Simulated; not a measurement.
# Geometry relaxation of YbIn₂Ni (part 1 of 2)

- system: YbIn₂Ni (Cmcm, 8 atoms in the cell)
- method: DFT PBEsol, scalar-relativistic, plane waves, PAW, no spin polarisation

The structure derives from an entry of the Crystallography Open Database. Figures and captions count atoms from 1; the log counts them from 0 in places.

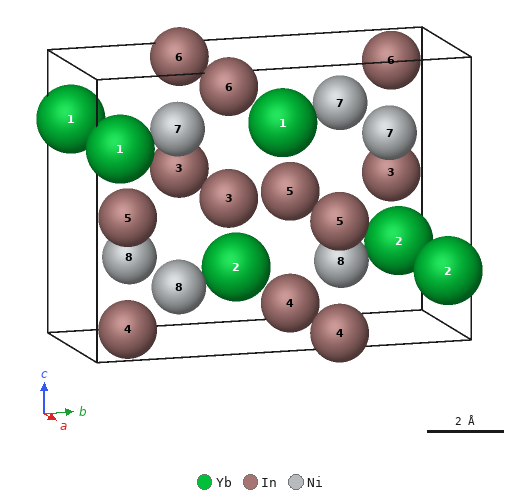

*The starting structure (spheres-only view of the cell 2 times as large as that of the calculation, set on its symmetry axes, seen slightly off an axis; atoms are numbered from 1 in the order of the input). An atom can appear more than once, as a periodic image.*

## The input
```yaml
crystal:
  lattice:
    - [2.16050419, -5.18215997, 0.0]
    - [2.16050419, 5.18215997, 0.0]
    - [0.0, 0.0, 7.60618678]
  atoms:
    - { symbol: Yb, position: [0.93779, 0.06221, 0.75] }
    - { symbol: Yb, position: [0.06221, 0.93779, 0.25] }
    - { symbol: In, position: [0.64803, 0.35197, 0.55237] }
    - { symbol: In, position: [0.35197, 0.64803, 0.05237] }
    - { symbol: In, position: [0.35197, 0.64803, 0.44763] }
    - { symbol: In, position: [0.64803, 0.35197, 0.94763] }
    - { symbol: Ni, position: [0.21878, 0.78122, 0.75] }
    - { symbol: Ni, position: [0.78122, 0.21878, 0.25] }
basis:
  ecutwfc: 420
kpoints:
  mp_grid: { grid: [8, 8, 4] }
hamiltonian:
  xc: pbesol
scf:
  occupations: { method: gaussian, width: 0.05 }
output:
  forces: true
  stress: true
  eigenvalues: true
  write_density: true
  write_potential: true
  elf: true
  volumetric_format: npy
relax:
  adjacent_minimum: "off"
  f_tol: 0.005
  max_steps: 80
  cell: { stress_tol: 0.05 }
```

Machine: 8 threads of Arm Neoverse V1, 24 GiB of memory available, shared host.

Launched with:
```bash
dft run input.yaml --threads 8 --pin off --max-ram 14336MiB --backend cpu --events-out ev --progress --plain --runs-dir out
```

## Log
```
Engine: dft, aarch64-unknown-linux-gnu
Pseudopotentials: kind: paw
Pseudopotential: Yb, paw, valence charge 24, recommended cutoff 420 eV (normal), Yb.paw
Pseudopotential: In, paw, valence charge 13, recommended cutoff 420 eV (normal), In.paw
Pseudopotential: Ni, paw, valence charge 18, recommended cutoff 420 eV (normal), Ni.paw
Functional definition: PBEsol
  exchange = pbesol_x
  correlation = pbesol_c
Crystal: 8 atoms, lattice volume = 170.319 Å³
Basis set: ecut = 420 eV, 3339 PW (Γ), exchange–correlation on 80×80×108 points (8 copies of the dense FFT grid, shifted against one another)
Bands: 82, of which v1, the nominal top of the filled ones, is band 68 counted from 1 (67 counted from 0)
Symmetry: 8 space group operations
Space group: Cmcm (ITA 63), of the structure as read, at distance tolerance 5.5e-5 Å
k-points: 63 of 256
Non-local potential: Yb, projectors of the file, l = 0: 3, l = 1: 2, l = 2: 2, l = 3: 3
Non-local potential: In, projectors of the file, l = 0: 2, l = 1: 2, l = 2: 2, l = 3: 2
Non-local potential: Ni, projectors of the file, l = 0: 3, l = 1: 2, l = 2: 3, l = 3: 1
PAW form: soft (Blöchl's): semilocal exchange-correlation on the pseudo side does not see the compensation charge
PAW frozen core: Yb, regenerated for the run's functional, and the local potential with it (the file was generated under x = pbe(κ = 0.804, μ = 0.2195149727645171), c = pbe(β = 0.06672455060314922))
PAW frozen core: In, regenerated for the run's functional, and the local potential with it (the file was generated under x = pbe(κ = 0.804, μ = 0.2195149727645171), c = pbe(β = 0.06672455060314922))
PAW frozen core: Ni, regenerated for the run's functional, and the local potential with it (the file was generated under x = pbe(κ = 0.804, μ = 0.2195149727645171), c = pbe(β = 0.06672455060314922))
PAW one-centre angular grid: Yb, 590 points (default); XC on 64 Gauss nodes
PAW one-centre angular grid: In, 590 points (default); XC on 64 Gauss nodes
PAW one-centre angular grid: Ni, 590 points (default); XC on 64 Gauss nodes
Initial density: superposition of atomic densities (neutral atoms: chi_scale 0, normalization atom), corrected by the library's trained network
Initial wavefunctions: pseudopotential atomic-orbital guess
Functional: x = pbesol(κ = 0.804, μ = 0.12345679012345678), c = pbesol(β = 0.046)
SCF iter   1: F=—  HF=-61067.960511 eV  |F-HF|=—  |Δ(HF+E_count)|=         —  Δρ=1.97e-2  dr2=5.86e-1  ethr=1.77e-3  ⟨swp⟩=6.0  Hψ=22105  notcnv=0  defer=33
preconditioner: auto → Kerker (q_TF=auto, 2.628 Å⁻¹)  [metal: Δε(μ)=0.019 eV  Ē_g=11.461 eV  σ=0.050 eV  W_gap=0.21  n_scr=54 (ndim 8)  ℏωp=30.6 eV  f_vac=0.000  D(μ)=7.41/eV (n_scr^D=58)]
SCF iter   2: F=—  HF=-61067.926485 eV  |F-HF|=—  |Δ(HF+E_count)|=   3.40e-2  Δρ=7.14e-3  dr2=9.56e-2  ethr=4.31e-4  ⟨swp⟩=2.2  Hψ=9679  notcnv=0  defer=454
SCF iter   3: F=—  HF=-61067.920186 eV  |F-HF|=—  |Δ(HF+E_count)|=   6.30e-3  Δρ=1.52e-3  dr2=6.86e-3  ethr=7.03e-5  ⟨swp⟩=1.4  Hψ=4757  notcnv=0  defer=480
SCF iter   4: F=—  HF=-61067.919587 eV  |F-HF|=—  |Δ(HF+E_count)|=   5.99e-4  Δρ=4.93e-4  dr2=3.25e-4  ethr=5.04e-6  ⟨swp⟩=2.0  Hψ=8560  notcnv=0  defer=480
SCF iter   5: F=—  HF=-61067.919583 eV  |F-HF|=—  |Δ(HF+E_count)|=   3.89e-6  Δρ=2.15e-4  dr2=1.04e-4  ethr=2.39e-7  ⟨swp⟩=2.0  Hψ=8598  notcnv=0  defer=480
SCF iter   6: F=—  HF=-61067.919563 eV  |F-HF|=—  |Δ(HF+E_count)|=   1.98e-5  Δρ=1.54e-4  dr2=3.48e-5  ethr=7.62e-8  ⟨swp⟩=2.0  Hψ=8726  notcnv=0  defer=480
SCF iter   7: F=—  HF=-61067.919741 eV  |F-HF|=—  |Δ(HF+E_count)|=   1.78e-4  Δρ=6.20e-5  dr2=7.38e-6  ethr=2.56e-8  ⟨swp⟩=2.0  Hψ=8473  notcnv=0  defer=480
SCF iter   8: F=—  HF=-61067.919741 eV  |F-HF|=—  |Δ(HF+E_count)|=   6.00e-9  Δρ=1.89e-5  dr2=6.40e-7  ethr=5.43e-9  ⟨swp⟩=2.0  Hψ=8615  notcnv=0  defer=480
SCF iter   9: F=—  HF=-61067.919741 eV  |F-HF|=—  |Δ(HF+E_count)|=   1.74e-8  Δρ=7.77e-6  dr2=8.07e-8  ethr=7.35e-11  ⟨swp⟩=16.5  Hψ=50106  notcnv=0
SCF iter  10: F=-61067.919741 eV  HF=-61067.919741 eV  |F-HF|=1.16e-8  |Δ(HF+E_count)|=   2.46e-8  Δρ=2.87e-6  dr2=1.56e-8  ethr=5.94e-11  ⟨swp⟩=9.0  Hψ=39056  notcnv=0
SCF 1 converged in 10 iterations: F = -61067.919741 eV  dr2 = 1.56e-8
  greatest PAW one-centre occupation: 1.001 electrons in one spin orbital (limit 2), on the Ni atom at site 7 (counted from 0), in its partial waves of l = 1
relax step   1: F+E_penalty+E_count = -61067.91974101 eV  Δ(F+E_penalty+E_count) = +0.000e0 eV  max|allowed force component| = 3.232e-2 eV/Å  Δτ_max = 0.0000 Å  P = -3.645 GPa  Ω = 170.319 Å³  (10 SCF iters, dr2 threshold 1.00e-7 eV, accepted)
Crystal: 8 atoms, lattice volume = 156.467 Å³
Basis set: ecut = 420 eV, 3047 PW (Γ), exchange–correlation on 80×80×108 points (8 copies of the dense FFT grid, shifted against one another)
Initial density: handed on by an earlier stage of this run
Initial wavefunctions: those handed on with the density
iter 1 solved again at ethr=9.36e-4 eV; its pass at ethr=3.10e-3 eV (dr2=1.27e0 eV) is discarded
SCF iter   1: F=—  HF=-61068.068716 eV  |F-HF|=—  |Δ(HF+E_count)|=         —  Δρ=2.95e-2  dr2=1.26e0  ethr=9.36e-4  ⟨swp⟩=2.3  Hψ=29234  notcnv=0
preconditioner: auto → Kerker (q_TF=auto, 2.665 Å⁻¹)  [metal: Δε(μ)=0.015 eV  Ē_g=11.679 eV  σ=0.050 eV  W_gap=0.16  n_scr=54 (ndim 8)  ℏωp=32.0 eV  f_vac=0.000  D(μ)=10.94/eV (n_scr^D=118)]
SCF iter   2: F=—  HF=-61068.012106 eV  |F-HF|=—  |Δ(HF+E_count)|=   5.66e-2  Δρ=1.49e-2  dr2=3.27e-1  ethr=9.25e-4  ⟨swp⟩=1.7  Hψ=5707  notcnv=0
SCF iter   3: F=—  HF=-61067.990091 eV  |F-HF|=—  |Δ(HF+E_count)|=   2.20e-2  Δρ=3.67e-3  dr2=2.14e-2  ethr=2.40e-4  ⟨swp⟩=2.9  Hψ=6734  notcnv=0
SCF iter   4: F=—  HF=-61067.990617 eV  |F-HF|=—  |Δ(HF+E_count)|=   5.25e-4  Δρ=1.03e-3  dr2=9.36e-4  ethr=1.57e-5  ⟨swp⟩=2.0  Hψ=9246  notcnv=0
SCF iter   5: F=—  HF=-61067.990005 eV  |F-HF|=—  |Δ(HF+E_count)|=   6.11e-4  Δρ=3.46e-4  dr2=1.41e-4  ethr=6.88e-7  ⟨swp⟩=2.0  Hψ=9309  notcnv=0
SCF iter   6: F=—  HF=-61067.990212 eV  |F-HF|=—  |Δ(HF+E_count)|=   2.07e-4  Δρ=2.14e-4  dr2=8.19e-5  ethr=1.04e-7  ⟨swp⟩=2.0  Hψ=8742  notcnv=0
SCF iter   7: F=—  HF=-61067.990200 eV  |F-HF|=—  |Δ(HF+E_count)|=   1.21e-5  Δρ=1.01e-4  dr2=1.47e-5  ethr=6.02e-8  ⟨swp⟩=2.7  Hψ=8682  notcnv=0
SCF iter   8: F=—  HF=-61067.990200 eV  |F-HF|=—  |Δ(HF+E_count)|=   6.29e-8  Δρ=3.42e-5  dr2=1.85e-6  ethr=1.08e-8  ⟨swp⟩=2.3  Hψ=7656  notcnv=0
SCF iter   9: F=-61067.990200 eV  HF=-61067.990200 eV  |F-HF|=2.53e-7  |Δ(HF+E_count)|=   1.55e-7  Δρ=1.08e-5  dr2=2.43e-7  ethr=5.88e-10  ⟨swp⟩=16.4  Hψ=62011  notcnv=0
SCF 2 converged in 9 iterations: F = -61067.990200 eV  dr2 = 2.43e-7
  Residual-converged pass: ⟨swp⟩=1.1  Hψ=5424  notcnv=0  max |occ|·‖R‖ = 7.0e-9 eV (tolerance 1.0e-8 eV)  dr2=2.43e-7  dr2_onsite=2.57e-7  max |Δocc| = 1.6e-11
relax step   2: F+E_penalty+E_count = -61067.99019991 eV  Δ(F+E_penalty+E_count) = -7.046e-2 eV  max|allowed force component| = 1.144e-1 eV/Å  Δτ_max = 0.0405 Å  P = +2.464 GPa  Ω = 156.467 Å³  energy of the carried Pulay correction = +4.365e-3 eV  (9 SCF iters, dr2 threshold 8.00e-7 eV, accepted)
Crystal: 8 atoms, lattice volume = 161.950 Å³
Basis set: ecut = 420 eV, 3155 PW (Γ), exchange–correlation on 80×80×108 points (8 copies of the dense FFT grid, shifted against one another)
iter 1 solved again at ethr=9.53e-5 eV; its pass at ethr=3.10e-3 eV (dr2=1.30e-1 eV) is discarded
SCF iter   1: F=—  HF=-61068.043284 eV  |F-HF|=—  |Δ(HF+E_count)|=         —  Δρ=9.73e-3  dr2=1.34e-1  ethr=9.53e-5  ⟨swp⟩=2.5  Hψ=28299  notcnv=0
preconditioner: auto → Kerker (q_TF=auto, 2.650 Å⁻¹)  [metal: Δε(μ)=0.013 eV  Ē_g=11.700 eV  σ=0.050 eV  W_gap=0.15  n_scr=54 (ndim 8)  ℏωp=31.4 eV  f_vac=0.000  D(μ)=6.63/eV (n_scr^D=54)]
SCF iter   2: F=—  HF=-61068.032011 eV  |F-HF|=—  |Δ(HF+E_count)|=   1.13e-2  Δρ=4.06e-3  dr2=2.43e-2  ethr=9.53e-5  ⟨swp⟩=1.7  Hψ=5240  notcnv=0
SCF iter   3: F=—  HF=-61068.030064 eV  |F-HF|=—  |Δ(HF+E_count)|=   1.95e-3  Δρ=7.98e-4  dr2=1.03e-3  ethr=1.79e-5  ⟨swp⟩=3.0  Hψ=9356  notcnv=0
SCF iter   4: F=—  HF=-61068.029774 eV  |F-HF|=—  |Δ(HF+E_count)|=   2.90e-4  Δρ=4.25e-4  dr2=3.98e-4  ethr=7.55e-7  ⟨swp⟩=2.7  Hψ=10035  notcnv=0
SCF iter   5: F=—  HF=-61068.029880 eV  |F-HF|=—  |Δ(HF+E_count)|=   1.06e-4  Δρ=1.69e-4  dr2=8.98e-5  ethr=2.92e-7  ⟨swp⟩=2.0  Hψ=8632  notcnv=0
SCF iter   6: F=—  HF=-61068.029856 eV  |F-HF|=—  |Δ(HF+E_count)|=   2.45e-5  Δρ=2.80e-4  dr2=1.28e-4  ethr=6.60e-8  ⟨swp⟩=2.0  Hψ=8995  notcnv=0
SCF iter   7: F=—  HF=-61068.029847 eV  |F-HF|=—  |Δ(HF+E_count)|=   9.11e-6  Δρ=9.85e-5  dr2=1.89e-5  ethr=6.60e-8  ⟨swp⟩=1.4  Hψ=5204  notcnv=0
SCF iter   8: F=—  HF=-61068.029844 eV  |F-HF|=—  |Δ(HF+E_count)|=   2.79e-6  Δρ=2.96e-5  dr2=1.70e-6  ethr=1.39e-8  ⟨swp⟩=2.0  Hψ=9311  notcnv=0
SCF iter   9: F=-61068.029843 eV  HF=-61068.029844 eV  |F-HF|=2.81e-7  |Δ(HF+E_count)|=   3.25e-7  Δρ=8.45e-6  dr2=2.60e-7  ethr=5.88e-10  ⟨swp⟩=13.5  Hψ=53518  notcnv=0
SCF 3 converged in 9 iterations: F = -61068.029843 eV  dr2 = 2.60e-7
  Residual-converged pass: ⟨swp⟩=1.0  Hψ=5419  notcnv=0  max |occ|·‖R‖ = 7.1e-9 eV (tolerance 1.0e-8 eV)  dr2=2.60e-7  dr2_onsite=7.67e-8  max |Δocc| = 1.5e-10
relax step   3: F+E_penalty+E_count = -61068.02984326 eV  Δ(F+E_penalty+E_count) = -3.964e-2 eV  max|allowed force component| = 5.142e-2 eV/Å  Δτ_max = 0.0308 Å  P = -0.173 GPa  Ω = 161.950 Å³  energy of the carried Pulay correction = +2.593e-3 eV  (9 SCF iters, dr2 threshold 8.00e-7 eV, accepted)
Crystal: 8 atoms, lattice volume = 161.545 Å³
iter 1 solved again at ethr=8.17e-7 eV; its pass at ethr=3.10e-3 eV (dr2=1.11e-3 eV) is discarded
SCF iter   1: F=—  HF=-61068.031191 eV  |F-HF|=—  |Δ(HF+E_count)|=         —  Δρ=9.54e-4  dr2=1.15e-3  ethr=8.17e-7  ⟨swp⟩=3.0  Hψ=23090  notcnv=0
preconditioner: auto → Kerker (q_TF=auto, 2.651 Å⁻¹)  [metal: Δε(μ)=0.012 eV  Ē_g=11.661 eV  σ=0.050 eV  W_gap=0.14  n_scr=54 (ndim 8)  ℏωp=31.5 eV  f_vac=0.000  D(μ)=7.42/eV (n_scr^D=58)]
SCF iter   2: F=—  HF=-61068.031060 eV  |F-HF|=—  |Δ(HF+E_count)|=   1.31e-4  Δρ=4.38e-4  dr2=2.86e-4  ethr=8.17e-7  ⟨swp⟩=1.0  Hψ=5166  notcnv=0
SCF iter   3: F=—  HF=-61068.031021 eV  |F-HF|=—  |Δ(HF+E_count)|=   3.88e-5  Δρ=9.73e-5  dr2=2.18e-5  ethr=2.10e-7  ⟨swp⟩=2.7  Hψ=9384  notcnv=0
SCF iter   4: F=—  HF=-61068.031186 eV  |F-HF|=—  |Δ(HF+E_count)|=   1.65e-4  Δρ=4.39e-5  dr2=6.55e-6  ethr=1.61e-8  ⟨swp⟩=2.0  Hψ=9116  notcnv=0
SCF iter   5: F=—  HF=-61068.031185 eV  |F-HF|=—  |Δ(HF+E_count)|=   1.46e-6  Δρ=2.03e-5  dr2=1.74e-6  ethr=4.82e-9  ⟨swp⟩=2.0  Hψ=7547  notcnv=0
SCF iter   6: F=—  HF=-61068.031184 eV  |F-HF|=—  |Δ(HF+E_count)|=   4.48e-7  Δρ=1.29e-5  dr2=2.59e-7  ethr=1.28e-9  ⟨swp⟩=2.0  Hψ=8910  notcnv=0
SCF iter   7: F=-61068.031184 eV  HF=-61068.031184 eV  |F-HF|=3.57e-8  |Δ(HF+E_count)|=   5.65e-8  Δρ=2.71e-6  dr2=2.13e-8  ethr=1.43e-10  ⟨swp⟩=12.3  Hψ=48351  notcnv=0
SCF 4 converged in 7 iterations: F = -61068.031184 eV  dr2 = 2.13e-8
relax step   4: F+E_penalty+E_count = -61068.03118424 eV  Δ(F+E_penalty+E_count) = -1.341e-3 eV  max|allowed force component| = 1.461e-2 eV/Å  Δτ_max = 0.0084 Å  P = -0.056 GPa  Ω = 161.545 Å³  energy of the carried Pulay correction = +2.722e-3 eV  (7 SCF iters, dr2 threshold 1.94e-7 eV, accepted)
Crystal: 8 atoms, lattice volume = 161.461 Å³
Basis set: ecut = 420 eV, 3147 PW (Γ), exchange–correlation on 80×80×108 points (8 copies of the dense FFT grid, shifted against one another)
iter 1 solved again at ethr=6.13e-7 eV; its pass at ethr=3.10e-3 eV (dr2=8.34e-4 eV) is discarded
SCF iter   1: F=—  HF=-61068.031591 eV  |F-HF|=—  |Δ(HF+E_count)|=         —  Δρ=4.75e-4  dr2=7.31e-4  ethr=6.13e-7  ⟨swp⟩=3.0  Hψ=26010  notcnv=0
preconditioner: auto → Kerker (q_TF=auto, 2.651 Å⁻¹)  [metal: Δε(μ)=0.010 eV  Ē_g=11.667 eV  σ=0.050 eV  W_gap=0.12  n_scr=54 (ndim 8)  ℏωp=31.5 eV  f_vac=0.000  D(μ)=7.13/eV (n_scr^D=58)]
SCF iter   2: F=—  HF=-61068.031472 eV  |F-HF|=—  |Δ(HF+E_count)|=   1.20e-4  Δρ=2.90e-4  dr2=3.39e-4  ethr=5.37e-7  ⟨swp⟩=1.0  Hψ=5166  notcnv=0
SCF iter   3: F=—  HF=-61068.031389 eV  |F-HF|=—  |Δ(HF+E_count)|=   8.22e-5  Δρ=6.97e-5  dr2=4.73e-6  ethr=2.49e-7  ⟨swp⟩=2.3  Hψ=8225  notcnv=0
SCF iter   4: F=—  HF=-61068.031564 eV  |F-HF|=—  |Δ(HF+E_count)|=   1.75e-4  Δρ=3.66e-5  dr2=1.76e-6  ethr=3.48e-9  ⟨swp⟩=2.6  Hψ=9889  notcnv=0
SCF iter   5: F=—  HF=-61068.031564 eV  |F-HF|=—  |Δ(HF+E_count)|=   5.12e-7  Δρ=1.27e-5  dr2=5.23e-7  ethr=1.29e-9  ⟨swp⟩=2.1  Hψ=8887  notcnv=0
SCF iter   6: F=-61068.031563 eV  HF=-61068.031563 eV  |F-HF|=5.99e-8  |Δ(HF+E_count)|=   1.56e-7  Δρ=5.40e-6  dr2=5.86e-8  ethr=4.50e-11  ⟨swp⟩=11.1  Hψ=52202  notcnv=0
SCF 5 converged in 6 iterations: F = -61068.031563 eV  dr2 = 5.86e-8
relax step   5: F+E_penalty+E_count = -61068.03156335 eV  Δ(F+E_penalty+E_count) = -3.791e-4 eV  max|allowed force component| = 6.700e-3 eV/Å  Δτ_max = 0.0065 Å  P = -0.001 GPa  Ω = 161.461 Å³  energy of the carried Pulay correction = +2.749e-3 eV  (6 SCF iters, dr2 threshold 6.12e-8 eV, accepted)
Crystal: 8 atoms, lattice volume = 161.479 Å³
iter 1 solved again at ethr=4.91e-8 eV; its pass at ethr=3.10e-3 eV (dr2=6.68e-5 eV) is discarded
SCF iter   1: F=—  HF=-61068.031468 eV  |F-HF|=—  |Δ(HF+E_count)|=         —  Δρ=1.63e-4  dr2=4.89e-5  ethr=4.91e-8  ⟨swp⟩=3.0  Hψ=24256  notcnv=0
preconditioner: auto → Kerker (q_TF=auto, 2.651 Å⁻¹)  [metal: Δε(μ)=0.005 eV  Ē_g=11.667 eV  σ=0.050 eV  W_gap=0.06  n_scr=54 (ndim 8)  ℏωp=31.5 eV  f_vac=0.000  D(μ)=7.00/eV (n_scr^D=58)]
SCF iter   2: F=—  HF=-61068.031473 eV  |F-HF|=—  |Δ(HF+E_count)|=   5.40e-6  Δρ=7.74e-5  dr2=1.46e-5  ethr=3.60e-8  ⟨swp⟩=1.0  Hψ=5166  notcnv=0
SCF iter   3: F=—  HF=-61068.031450 eV  |F-HF|=—  |Δ(HF+E_count)|=   2.32e-5  Δρ=2.05e-5  dr2=7.03e-7  ethr=1.07e-8  ⟨swp⟩=2.7  Hψ=9062  notcnv=0
SCF iter   4: F=—  HF=-61068.031633 eV  |F-HF|=—  |Δ(HF+E_count)|=   1.82e-4  Δρ=1.16e-5  dr2=2.59e-7  ethr=5.17e-10  ⟨swp⟩=2.5  Hψ=9407  notcnv=0
SCF iter   5: F=—  HF=-61068.031633 eV  |F-HF|=—  |Δ(HF+E_count)|=   7.01e-8  Δρ=3.86e-6  dr2=3.20e-8  ethr=1.90e-10  ⟨swp⟩=2.2  Hψ=9140  notcnv=0
SCF iter   6: F=-61068.031633 eV  HF=-61068.031633 eV  |F-HF|=3.94e-9  |Δ(HF+E_count)|=   7.09e-9  Δρ=1.68e-6  dr2=3.90e-9  ethr=6.60e-12  ⟨swp⟩=12.7  Hψ=48215  notcnv=0
SCF 6 converged in 6 iterations: F = -61068.031633 eV  dr2 = 3.90e-9
relax step   6: F+E_penalty+E_count = -61068.03163264 eV  Δ(F+E_penalty+E_count) = -6.929e-5 eV  max|allowed force component| = 4.264e-3 eV/Å  Δτ_max = 0.0005 Å  P = -0.002 GPa  Ω = 161.479 Å³  energy of the carried Pulay correction = +2.743e-3 eV  (6 SCF iters, dr2 threshold 8.97e-9 eV, accepted)
Initial wavefunctions: pseudopotential atomic-orbital guess (no wavefunctions were taken with the density)
iter 1 solved again at ethr=1.94e-8 eV; its pass at ethr=3.10e-3 eV (dr2=2.64e-5 eV) is discarded
SCF iter   1: F=—  HF=-61068.028736 eV  |F-HF|=—  |Δ(HF+E_count)|=         —  Δρ=8.50e-5  dr2=2.07e-6  ethr=1.94e-8  ⟨swp⟩=5.5  Hψ=42546  notcnv=0
preconditioner: auto → Kerker (q_TF=auto, 2.651 Å⁻¹)  [metal: Δε(μ)=0.005 eV  Ē_g=11.668 eV  σ=0.050 eV  W_gap=0.06  n_scr=54 (ndim 8)  ℏωp=31.5 eV  f_vac=0.000  D(μ)=7.02/eV (n_scr^D=58)]
SCF iter   2: F=—  HF=-61068.028915 eV  |F-HF|=—  |Δ(HF+E_count)|=   1.79e-4  Δρ=5.06e-5  dr2=1.53e-6  ethr=1.52e-9  ⟨swp⟩=2.0  Hψ=8814  notcnv=0
SCF iter   3: F=—  HF=-61068.028915 eV  |F-HF|=—  |Δ(HF+E_count)|=   4.97e-7  Δρ=1.39e-5  dr2=2.53e-7  ethr=1.12e-9  ⟨swp⟩=2.6  Hψ=9044  notcnv=0
SCF iter   4: F=—  HF=-61068.028915 eV  |F-HF|=—  |Δ(HF+E_count)|=   5.38e-8  Δρ=3.62e-6  dr2=1.32e-8  ethr=1.86e-10  ⟨swp⟩=2.0  Hψ=9290  notcnv=0
SCF iter   5: F=—  HF=-61068.028915 eV  |F-HF|=—  |Δ(HF+E_count)|=   9.55e-9  Δρ=2.21e-6  dr2=8.41e-9  ethr=9.67e-12  ⟨swp⟩=2.3  Hψ=9106  notcnv=0
SCF iter   6: F=—  HF=-61068.028915 eV  |F-HF|=—  |Δ(HF+E_count)|=  5.38e-10  Δρ=6.42e-7  dr2=3.74e-10  ethr=6.19e-12  ⟨swp⟩=2.0  Hψ=9024  notcnv=0
SCF iter   7: F=—  HF=-61068.028915 eV  |F-HF|=—  |Δ(HF+E_count)|=  1.89e-10  Δρ=2.79e-7  dr2=1.07e-10  ethr=1.00e-12  ⟨swp⟩=8.5  Hψ=34586  notcnv=0
SCF iter   8: F=-61068.028915 eV  HF=-61068.028915 eV  |F-HF|=6.55e-11  |Δ(HF+E_count)|=  5.82e-11  Δρ=1.57e-7  dr2=4.48e-11  ethr=1.00e-12  ⟨swp⟩=7.0  Hψ=29557  notcnv=0
SCF 7 converged in 8 iterations: F = -61068.028915 eV  dr2 = 4.48e-11
relax step   7: F+E_penalty+E_count = -61068.02891468 eV  Δ(F+E_penalty+E_count) = +2.718e-3 eV  max|allowed force component| = 4.257e-3 eV/Å  Δτ_max = 0.0000 Å  P = -0.003 GPa  Ω = 161.479 Å³  stress off target by 1.79e-2 GPa  SCF on the basis re-selected at this cell (its energy is not comparable with the rows above)  (8 SCF iters)
```

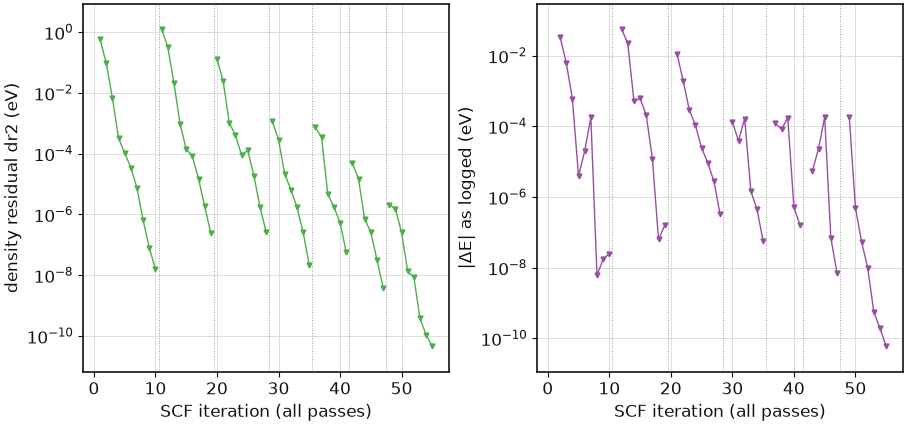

*Convergence of the self-consistent field: density residual dr2 and size of the energy change against the SCF iteration. The dotted lines part the SCF passes of the relaxation: geometry steps, rejected trials and re-solves on a re-selected basis.*

The 7 passes take 6 to 10 iterations each, 55 in all.

The PBEsol cell relaxation behind this (8 atoms in its input) took 82 s (wall time) on 8 threads of Arm Neoverse V1. The machine was shared, and the program was a development build.
